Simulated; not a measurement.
**Molecular dynamics, with input and output: GaI3 (part 1 of 2)**

System: GaI3, SMILES [I][Ga]([I])[I].
Method: RKS r2SCAN-d3bjatm/def2-SVP.

The geometry comes from this level: PBE0-D4/def2-TZVP. Figures and captions count atoms from 1; the log counts them from 0 in places.

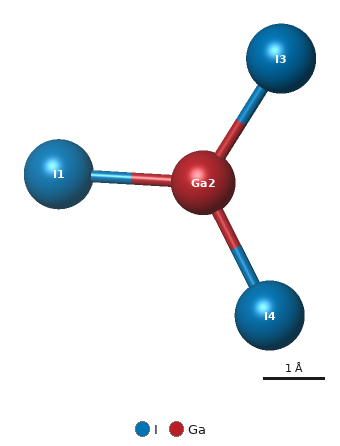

Fig. 1: The starting structure (ball-and-stick view, seen at a tilt; atoms are numbered from 1 in the order of the input). Sticks mark near contacts. Bond lengths as drawn: Ga–I 2.47 Å.

### Input file
```yaml
crystal:
  periodic: [false, false, false]
  atoms:
    - {symbol: I, position_ang: [1.668182, -0.220425, 1.815538]}
    - {symbol: Ga, position_ang: [0.013929, -0.015061, -0.005071]}
    - {symbol: I, position_ang: [-1.303094, -1.982424, -0.703918]}
    - {symbol: I, position_ang: [-0.323517, 2.157711, -1.126949]}
basis:
  gaussian: {orbitals: def2-SVP}
hamiltonian: {xc: {name: r2SCAN}, dispersion: d3bjatm}
md: {timestep: 1 fs, n_steps: 30, ensemble: nvt_langevin, temperature: 1500, initial_velocities: maxwell_boltzmann, friction: 0.01, seed: 493}
```

Launch command:
```bash
dft run in.yaml --threads 4 --pin off --events-out ev --progress --plain --max-ram 10444MiB
```

### Output
```
Functional definition: r2SCAN
  name "r2SCAN"
  cite "Furness, Kaplan, Ning, Perdew & Sun, J. Phys. Chem. Lett. 11, 8208 (2020) doi:10.1021/acs.jpclett.0c02405"
  cite "Furness, Kaplan, Ning, Perdew & Sun, J. Phys. Chem. Lett. 11, 9248 (2020) doi:10.1021/acs.jpclett.0c03077"
  parent r2scan
  parameter k0 = 0.174
  parameter k1 = 0.065
  parameter a1 = 4.9479
  exchange = r2scan_x(k0 = k0, k1 = k1, a1 = a1)
  correlation = r2scan_c
1303 factors; their error is unknown
mean field evaluation 1: about -76686.8574 eV, gradient 2.4e1 eV
mean field evaluation 2: about -76685.4923 eV, gradient 3.8e1 eV
mean field evaluation 4: about -76687.6449 eV, gradient 9.1e-1 eV
mean field evaluation 8: about -76687.6202 eV, gradient 3.0e-3 eV
mean field -76687.62022329 eV, -2818.2180624700 hartree, gradient 6.6e-5 eV, S^2 0.000000; 0 other end points of the search recorded, 0 dependent functions left out
the calculation of the forces begins
reference -76687.62023190 eV, -2818.2180627865 hartree; 53, 53 occupied and 57, 57 virtual orbitals, 1303 factors
md step     0: t =     0.00 fs  T =  1125.0 K  F+E_penalty+E_count = -76687.67413141 eV  E_kin = 0.581670 eV  (23 SCF iters)
these checks for a lower state are left out or cut short: starts, cluster_reference, orbital_swaps, neighbouring_geometries, increment
1303 factors; their error is unknown
mean field evaluation 16: about -76687.6196 eV, gradient 3.1e-2 eV
mean field -76687.61960107 eV, -2818.2180396038 hartree, gradient 4.0e-5 eV, S^2 0.000000; 0 other end points of the search recorded, 0 dependent functions left out
the calculation of the forces begins
reference -76687.61960968 eV, -2818.2180399201 hartree; 53, 53 occupied and 57, 57 virtual orbitals, 1303 factors
md step     1: t =     1.00 fs  T =  1115.4 K  F+E_penalty+E_count = -76687.67353343 eV  E_kin = 0.576696 eV  (25 SCF iters)
[... from here on the SCF iterations and repeated set-up lines of each step are left out, up to the last step ...]
md step     2: t =     2.00 fs  T =  1214.5 K  F+E_penalty+E_count = -76687.67264254 eV  E_kin = 0.627936 eV  (25 SCF iters)
md step     3: t =     3.00 fs  T =   928.3 K  F+E_penalty+E_count = -76687.67152132 eV  E_kin = 0.479977 eV  (24 SCF iters)
md step     4: t =     4.00 fs  T =   795.0 K  F+E_penalty+E_count = -76687.67028419 eV  E_kin = 0.411070 eV  (25 SCF iters)
md step     5: t =     5.00 fs  T =   742.8 K  F+E_penalty+E_count = -76687.66898474 eV  E_kin = 0.384071 eV  (24 SCF iters)
md step     6: t =     6.00 fs  T =   696.0 K  F+E_penalty+E_count = -76687.66762407 eV  E_kin = 0.359857 eV  (24 SCF iters)
md step     7: t =     7.00 fs  T =   539.6 K  F+E_penalty+E_count = -76687.66621586 eV  E_kin = 0.279016 eV  (25 SCF iters)
md step     8: t =     8.00 fs  T =   521.7 K  F+E_penalty+E_count = -76687.66489860 eV  E_kin = 0.269718 eV  (25 SCF iters)
md step     9: t =     9.00 fs  T =   574.2 K  F+E_penalty+E_count = -76687.66369257 eV  E_kin = 0.296894 eV  (21 SCF iters)
md step    10: t =    10.00 fs  T =   608.1 K  F+E_penalty+E_count = -76687.66245304 eV  E_kin = 0.314413 eV  (22 SCF iters)
md step    11: t =    11.00 fs  T =   638.4 K  F+E_penalty+E_count = -76687.66119889 eV  E_kin = 0.330075 eV  (22 SCF iters)
md step    12: t =    12.00 fs  T =   595.8 K  F+E_penalty+E_count = -76687.66001229 eV  E_kin = 0.308040 eV  (25 SCF iters)
md step    13: t =    13.00 fs  T =   651.0 K  F+E_penalty+E_count = -76687.65873551 eV  E_kin = 0.336573 eV  (25 SCF iters)
md step    14: t =    14.00 fs  T =   491.9 K  F+E_penalty+E_count = -76687.65733826 eV  E_kin = 0.254312 eV  (24 SCF iters)
md step    15: t =    15.00 fs  T =   616.2 K  F+E_penalty+E_count = -76687.65552325 eV  E_kin = 0.318615 eV  (24 SCF iters)
md step    16: t =    16.00 fs  T =   587.4 K  F+E_penalty+E_count = -76687.65322916 eV  E_kin = 0.303684 eV  (25 SCF iters)
md step    17: t =    17.00 fs  T =   592.0 K  F+E_penalty+E_count = -76687.65063230 eV  E_kin = 0.306088 eV  (24 SCF iters)
md step    18: t =    18.00 fs  T =   580.8 K  F+E_penalty+E_count = -76687.64814702 eV  E_kin = 0.300320 eV  (25 SCF iters)
md step    19: t =    19.00 fs  T =   684.4 K  F+E_penalty+E_count = -76687.64605486 eV  E_kin = 0.353888 eV  (25 SCF iters)
md step    20: t =    20.00 fs  T =   637.0 K  F+E_penalty+E_count = -76687.64374834 eV  E_kin = 0.329369 eV  (25 SCF iters)
md step    21: t =    21.00 fs  T =   605.7 K  F+E_penalty+E_count = -76687.64140624 eV  E_kin = 0.313173 eV  (25 SCF iters)
md step    22: t =    22.00 fs  T =   736.9 K  F+E_penalty+E_count = -76687.63861888 eV  E_kin = 0.381019 eV  (25 SCF iters)
md step    23: t =    23.00 fs  T =   655.9 K  F+E_penalty+E_count = -76687.63519308 eV  E_kin = 0.339140 eV  (25 SCF iters)
md step    24: t =    24.00 fs  T =   729.5 K  F+E_penalty+E_count = -76687.63140198 eV  E_kin = 0.377167 eV  (25 SCF iters)
md step    25: t =    25.00 fs  T =   777.7 K  F+E_penalty+E_count = -76687.62746131 eV  E_kin = 0.402099 eV  (25 SCF iters)
md step    26: t =    26.00 fs  T =   871.6 K  F+E_penalty+E_count = -76687.62446271 eV  E_kin = 0.450662 eV  (25 SCF iters)
md step    27: t =    27.00 fs  T =  1079.6 K  F+E_penalty+E_count = -76687.62167981 eV  E_kin = 0.558187 eV  (24 SCF iters)
md step    28: t =    28.00 fs  T =  1095.6 K  F+E_penalty+E_count = -76687.61796395 eV  E_kin = 0.566466 eV  (25 SCF iters)
md step    29: t =    29.00 fs  T =  1245.3 K  F+E_penalty+E_count = -76687.61365872 eV  E_kin = 0.643870 eV  (25 SCF iters)
these checks for a lower state are left out or cut short: starts, cluster_reference, orbital_swaps, neighbouring_geometries, increment
1303 factors; their error is unknown
mean field -76687.55455824 eV, -2818.2156493238 hartree, gradient 4.0e-5 eV, S^2 0.000000; 0 other end points of the search recorded, 0 dependent functions left out
the calculation of the forces begins
reference -76687.55456679 eV, -2818.2156496382 hartree; 53, 53 occupied and 57, 57 virtual orbitals, 1303 factors
1303 factors; their error is unknown
mean field evaluation 192: about -76687.5546 eV, gradient 1.5e-2 eV
mean field -76687.55455824 eV, -2818.2156493238 hartree, gradient 4.0e-5 eV, S^2 0.000000; 1 other end points of the search recorded, 0 dependent functions left out
the calculation of the forces begins
reference -76687.55456679 eV, -2818.2156496382 hartree; 53, 53 occupied and 57, 57 virtual orbitals, 1303 factors
md step    30: t =    30.00 fs  T =  1325.5 K  F+E_penalty+E_count = -76687.60854928 eV  E_kin = 0.685335 eV  (25 SCF iters)
```

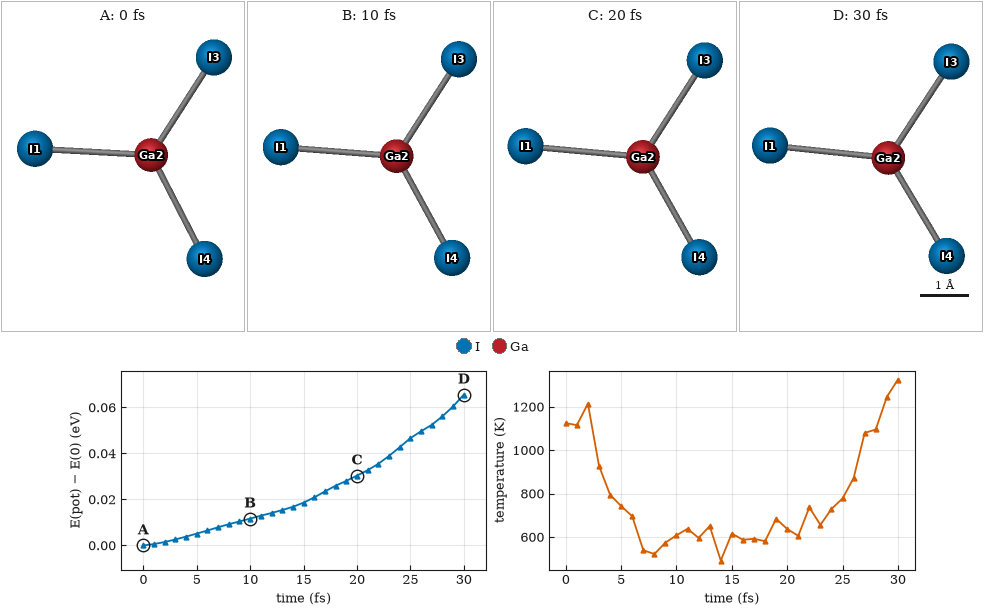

Fig. 2: Frames of the molecular dynamics (ball-and-stick, seen at a tilt) above the curves, on which the letters mark them. The trajectory kept here has 31 frames over 30 fs. The temperature starts at 1125 K, ranges from 492 to 1325 K and averages 801 K over the second half. The potential energy ends 0.066 eV above its first value. After an unweighted best fit of the last frame on the first, the root-mean-square displacement is 0.10 Å.

```
Total energy: -76687.60855784 eV, -2818.2176337724 hartree
Atom 0 at     1.674056    -0.338339     1.899153 Å, force    -0.215246     0.152702    -0.368782 eV/Å
Atom 1 at     0.077520     0.010850    -0.013679 Å, force     0.307041    -0.670738     0.743366 eV/Å
Atom 2 at    -1.310880    -1.902957    -0.697126 Å, force    -0.087721    -0.273747    -0.063927 eV/Å
Atom 3 at    -0.414164     2.093760    -1.118948 Å, force    -0.004074     0.791783    -0.310656 eV/Å
Dipole moment:     0.008745     0.086057    -0.057484 e Å
```

### Trajectory as extended XYZ (Å, eV, eV/Å), 31 frames, from step=0 to step=30
```
4
Properties=species:S:1:pos:R:3:forces:R:3 step=0 time_fs=0.0 energy=-76687.67413 temperature=1125.0
I     1.6682   -0.2204    1.8155    0.0536  -0.0067   0.0589
Ga    0.0139   -0.0151   -0.0051   -0.0001   0.0000  -0.0001
I    -1.3031   -1.9824   -0.7039   -0.0425  -0.0635  -0.0226
I    -0.3235    2.1577   -1.1269   -0.0109   0.0702  -0.0363
4
Properties=species:S:1:pos:R:3:forces:R:3 step=1 time_fs=1.0 energy=-76687.67353 temperature=1115.4
I     1.6685   -0.2246    1.8154    0.0645  -0.0012   0.0660
Ga    0.0173   -0.0123   -0.0057   -0.0007  -0.0164   0.0122
I    -1.3012   -1.9777   -0.7016   -0.0547  -0.0843  -0.0304
I    -0.3281    2.1555   -1.1282   -0.0091   0.1019  -0.0478
4
Properties=species:S:1:pos:R:3:forces:R:3 step=2 time_fs=2.0 energy=-76687.67264 temperature=1214.5
I     1.6682   -0.2293    1.8159    0.0734   0.0050   0.0714
Ga    0.0199   -0.0097   -0.0058    0.0043  -0.0272   0.0266
I    -1.2988   -1.9731   -0.6991   -0.0705  -0.1098  -0.0399
I    -0.3326    2.1532   -1.1297   -0.0073   0.1320  -0.0581
4
Properties=species:S:1:pos:R:3:forces:R:3 step=3 time_fs=3.0 energy=-76687.67152 temperature=928.3
I     1.6674   -0.2341    1.8167    0.0857   0.0105   0.0805
Ga    0.0228   -0.0076   -0.0058    0.0055  -0.0319   0.0348
I    -1.2961   -1.9690   -0.6969   -0.0863  -0.1352  -0.0494
I    -0.3367    2.1509   -1.1310   -0.0049   0.1566  -0.0659
4
Properties=species:S:1:pos:R:3:forces:R:3 step=4 time_fs=4.0 energy=-76687.67028 temperature=795.0
I     1.6666   -0.2384    1.8175    0.0983   0.0148   0.0907
Ga    0.0254   -0.0060   -0.0055    0.0042  -0.0376   0.0400
I    -1.2939   -1.9653   -0.6954   -0.0995  -0.1569  -0.0572
I    -0.3406    2.1486   -1.1318   -0.0030   0.1797  -0.0734
4
Properties=species:S:1:pos:R:3:forces:R:3 step=5 time_fs=5.0 energy=-76687.66898 temperature=742.8
I     1.6654   -0.2426    1.8185    0.1083   0.0188   0.0983
Ga    0.0273   -0.0045   -0.0051    0.0038  -0.0463   0.0468
I    -1.2921   -1.9622   -0.6944   -0.1104  -0.1754  -0.0638
I    -0.3448    2.1463   -1.1320   -0.0017   0.2029  -0.0813
4
Properties=species:S:1:pos:R:3:forces:R:3 step=6 time_fs=6.0 energy=-76687.66762 temperature=696.0
I     1.6636   -0.2468    1.8201    0.1128   0.0233   0.0996
Ga    0.0290   -0.0031   -0.0054    0.0082  -0.0604   0.0618
I    -1.2908   -1.9595   -0.6935   -0.1199  -0.1916  -0.0701
I    -0.3488    2.1442   -1.1321   -0.0011   0.2287  -0.0913
4
Properties=species:S:1:pos:R:3:forces:R:3 step=7 time_fs=7.0 energy=-76687.66622 temperature=539.6
I     1.6623   -0.2506    1.8217    0.1169   0.0270   0.1003
Ga    0.0311   -0.0020   -0.0060    0.0096  -0.0806   0.0767
I    -1.2898   -1.9571   -0.6929   -0.1254  -0.2029  -0.0743
I    -0.3523    2.1419   -1.1319   -0.0011   0.2565  -0.1027
4
Properties=species:S:1:pos:R:3:forces:R:3 step=8 time_fs=8.0 energy=-76687.66490 temperature=521.7
I     1.6619   -0.2540    1.8228    0.1252   0.0294   0.1059
Ga    0.0338   -0.0017   -0.0059    0.0057  -0.0870   0.0813
I    -1.2888   -1.9548   -0.6920   -0.1315  -0.2157  -0.0785
I    -0.3558    2.1397   -1.1315    0.0006   0.2733  -0.1086
```

Timing: the run behind this (4 atoms in its input) took 38 s on 4 threads of Intel Xeon Platinum 8581C. The host was shared, and the program was a development build.
